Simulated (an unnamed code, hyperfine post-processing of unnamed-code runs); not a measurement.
# 7Li NMR of paramagnetic LiVNiO4, part 2 of 2

Aim: the shifts that the unpaired electrons of Ni give to the NMR lines of 7Li, 17O and 51V in LiVNiO4 at 320 K.

DFT, PBEsol+U, plane-wave PAW, default files, collinear spin, scalar-relativistic.

So far: The starting structure; The ferromagnetic state.

## Step 3: One ion reversed at a time

Above the ordering point the moments are not free: their couplings set the Weiss constant, which scales every shift. Reversing one ion measures these couplings, and shows at once how much of each shift that ion sends.

input.yaml reads:

```yaml
crystal:
  lattice:
    - [2.8305042066, -4.3187980186, 0.0]
    - [2.8305042066, 4.3187980186, 0.0]
    - [0.0, 0.0, 6.26506]
  atoms:
    - { symbol: Ni, position: [0.0, 0.0, 0.0], spin: -1.7 }
    - { symbol: Ni, position: [0.0, 0.0, 0.5], spin: 1.7 }
    - { symbol: V, position: [0.3523268951, 0.6476731049, 0.75] }
    - { symbol: V, position: [0.6476731049, 0.3523268951, 0.25] }
    - { symbol: O, position: [0.7239196963, 0.7696090441, 0.75] }
    - { symbol: O, position: [0.7696090441, 0.7239196963, 0.25] }
    - { symbol: O, position: [0.2303909559, 0.2760803037, 0.75] }
    - { symbol: O, position: [0.2760803037, 0.2303909559, 0.25] }
    - { symbol: O, position: [0.2376969382, 0.7623030618, 0.5325718888] }
    - { symbol: O, position: [0.2376969382, 0.7623030618, 0.9674281112] }
    - { symbol: O, position: [0.7623030618, 0.2376969382, 0.4674281112] }
    - { symbol: O, position: [0.7623030618, 0.2376969382, 0.0325718888] }
    - { symbol: Li, position: [0.3354237928, 0.6645762072, 0.25] }
    - { symbol: Li, position: [0.6645762072, 0.3354237928, 0.75] }
magnetization:
  spin_polarized: true
kpoints:
  mp_grid: { grid: [5, 5, 4] }
scf:
  lower_state_search: "off"
  occupations: { method: fermi_dirac, width: 0.02 }
hamiltonian:
  xc: pbesol
  hubbard: [{ species: Ni, l: d, u_eff: 5 }]
output:
  efg:
    contact_densities: true
    quadrupole_moments_barn: { Ni: 0.162, V: -0.052, O: -0.02558, Li: -0.0401 }
  forces: false
```

Run with:

```bash
dft run input.yaml --threads 4 --pin off --max-ram 8192MiB --backend cpu --events-out ev --progress --plain --runs-dir out
```

What it wrote:

```text
[a pick of lines, long numbers rounded; other set-up, energy and force rows are left out]
[...]
atom   1  Ni V_zz =    -1.656086   η = 0.0120   by run symmetry: allowed   C_q = -6.4871 MHz
[...]
atom   2  Ni V_zz =    -1.656121   η = 0.0120   by run symmetry: allowed   C_q = -6.4873 MHz
[...]
atom   3  V  V_zz =    -1.265642   η = 0.0187   by run symmetry: allowed   C_q = +1.5914 MHz
[...]
atom   4  V  V_zz =    -1.265642   η = 0.0187   by run symmetry: allowed   C_q = +1.5914 MHz
[...]
atom   5  O  V_zz =    +2.423812   η = 0.9672   by run symmetry: allowed   C_q = -1.4992 MHz
[...]
atom   6  O  V_zz =    +2.423812   η = 0.9672   by run symmetry: allowed   C_q = -1.4992 MHz
[...]
atom   7  O  V_zz =    +2.423812   η = 0.9672   by run symmetry: allowed   C_q = -1.4992 MHz
[...]
atom   8  O  V_zz =    +2.423812   η = 0.9672   by run symmetry: allowed   C_q = -1.4992 MHz
[...]
atom   9  O  V_zz =    +2.590780   η = 0.1618   by run symmetry: allowed   C_q = -1.6025 MHz
[...]
atom  10  O  V_zz =    +2.590839   η = 0.1619   by run symmetry: allowed   C_q = -1.6025 MHz
[...]
atom  11  O  V_zz =    +2.590780   η = 0.1618   by run symmetry: allowed   C_q = -1.6025 MHz
[...]
atom  12  O  V_zz =    +2.590839   η = 0.1619   by run symmetry: allowed   C_q = -1.6025 MHz
[...]
atom  13  Li V_zz =    -0.142011   η = 0.2767   by run symmetry: allowed   C_q = +0.1377 MHz
[...]
atom  14  Li V_zz =    -0.142011   η = 0.2767   by run symmetry: allowed   C_q = +0.1377 MHz
[...]
Occupation matrices written to <dir>
```

It took 23 s on 4 threads of Arm Neoverse V2, shared host; peak memory 1.1 GiB.

The parallel state has -22277.3364 eV at zero smearing. Each flip reverses one ion with all its periodic images. It gives an energy and, by half the change of the contact field, the share of that set of ions in each shift at 320 K (ppm; atoms of one site can get unlike shares):

| atom reversed | energy (eV) | change (meV) | Li | O(1) | O(2) | V |
| --- | --- | --- | --- | --- | --- | --- |
| Ni1 | -22277.3433 | -6.9 | 6.3 | 7570 | 37 / 8450 | 2050 |

In mean-field theory Θ = ΔE (S + 1) / (6 S k_B): Θ = -27 K. Couplings between an ion and its own images are missing, but in this cell they lie beyond the nearest magnetic neighbours. Θ = 0 is used for the shifts.

## Step 4: Cost against result

Spin transfer to the ligands hangs on how far the functional delocalises the open shell, so other levels show how much the fields depend on it.

Contact fields (T) with all moments parallel; times on 4 threads of Arm Neoverse V2, shared host. PBE0 ran on a 4×4×3 mesh, against 5×5×4 for the first row. Each level takes the cutoff that its files ask for.

| level | moment (μB) | time | Li | O(1) | O(2) | V |
| --- | --- | --- | --- | --- | --- | --- |
| PBEsol +U Ni 5 eV | 4.00 | 22 s | 0.00453 | 5.41 | 3.03 | 1.46 |
| r2SCAN +U Ni 1 eV | 4.00 | 36 s | -0.00854 | 6.33 | 3.57 | 1.45 |
| PBEsol +U Ni 6.2 eV | 4.00 | 24 s | 0.00375 | 5.06 | 2.85 | 1.27 |
| PBE0 | 4.00 | 1.9 min | -5.8e-4 | 6.13 | 3.46 | 1.30 |

## Step 5: From fields to shifts

The shift is δ = B · g μB (S + 1) / (3 k_B (T − Θ)) with g = 2; at 320 K and Θ = 0 K one tesla gives 2799 ppm. The anisotropy is a sum over point dipoles on the Ni ions, scaled alike; on atoms bound to Ni, spin in their own p shell adds an anisotropy that this leaves out.

| site | nucleus | δ_iso (ppm) | with the calculated Θ | reduced anisotropy (ppm) | asymmetry |
| --- | --- | --- | --- | --- | --- |
| Li | 7Li | 13 | 12 | -198 | 0.21 |
| O(1) | 17O | 15100 | 14000 | -1020 | 0.20 |
| O(2) | 17O | 8480 | 7830 | 1130 | 0.02 |
| V | 51V | 4100 | 3780 | -203 | 0.56 |

The reduced anisotropy is δ_zz − δ_iso, with zz the principal value farthest from δ_iso. The Weiss constant adds its own doubt: exchange couplings from semilocal functionals with a U can miss even their sign, and a Θ lower by 100 K would lower every shift by 24 %.

7Li MAS at 7.05 T (116.7 MHz), 20 kHz, 320 K; contact and dipolar shift alone, no orbital or quadrupolar part; lines under 1.5 % of the strongest are left out. Lines of the NMR spectrum (strongest = 100):

| position (ppm) | label | intensity |
| --- | --- | --- |
| -330.2 | Li -2 | 2.2 |
| -158.8 | Li -1 | 8.1 |
| 12.7 | Li centre | 100 |
| 184.1 | Li +1 | 11 |

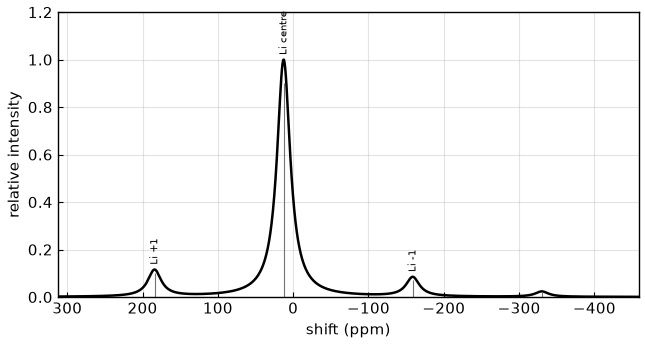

The NMR spectrum, broadened with Lorentzians of width 21 ppm; bars mark the lines.

## Step 6: Summary of results

| Quantity | Value |
| --- | --- |
| spin of Ni | 1.00 |
| Weiss constant, mean field (rough, not used) | -27 K |
| 7Li contact shift at 320 K, Θ = 0 K | 13 ppm |
| 17O contact shift at 320 K, Θ = 0 K | 15100, 8480 ppm |
| 51V contact shift at 320 K, Θ = 0 K | 4100 ppm |

**Reading.** At 320 K the Ni moments shift 7Li on Li by 13 ppm, 17O on O(1) by 15100 ppm, 17O on O(2) by 8480 ppm and 51V on V by 4100 ppm, scaled with a pure Curie law. No measured Weiss constant is at hand, and the one from single flips is too rough to scale with, so the shifts are given for a pure Curie law; each 30 K of Θ would move them by about 9 %. The calculated Θ of -27 K would multiply them by 0.92. Over the levels shown that keep the moment, the field at Li runs from -0.00854 T (r2SCAN +U Ni 1 eV) to 0.00453 T (PBEsol +U Ni 5 eV); among the sites in the table it changes sign at Li. On Li the levels differ even in sign, so neither size nor sign of that shift is settled. 2 further runs of this session (trial settings, or flips that did not finish) are not shown. All this holds only well above the ordering temperature and the strongest exchange, neither of which is computed. The orbital (chemical) shift and the pseudocontact shift from g anisotropy are not included. g = 2 is used; Ni²⁺ has g near 2.2, which would raise the shifts by about a tenth. For anions bound to the magnetic ion the point-dipole anisotropy lacks the spin in their own p orbitals, and their lines are broad and relax fast. The dipole sum is for a spherical crystallite; bulk susceptibility, which broadens real lines, and quadrupolar couplings are left out.

[Logs are printed without paths, hosts, clocks, repeated set-up lines and the standing remarks that a program may print on its own settings, such as how far it seeks lower states.]

[Hosts, paths, dates, database ids (printed as entryN), source tags and the programs' standing remarks are cut or masked in the printed files.]
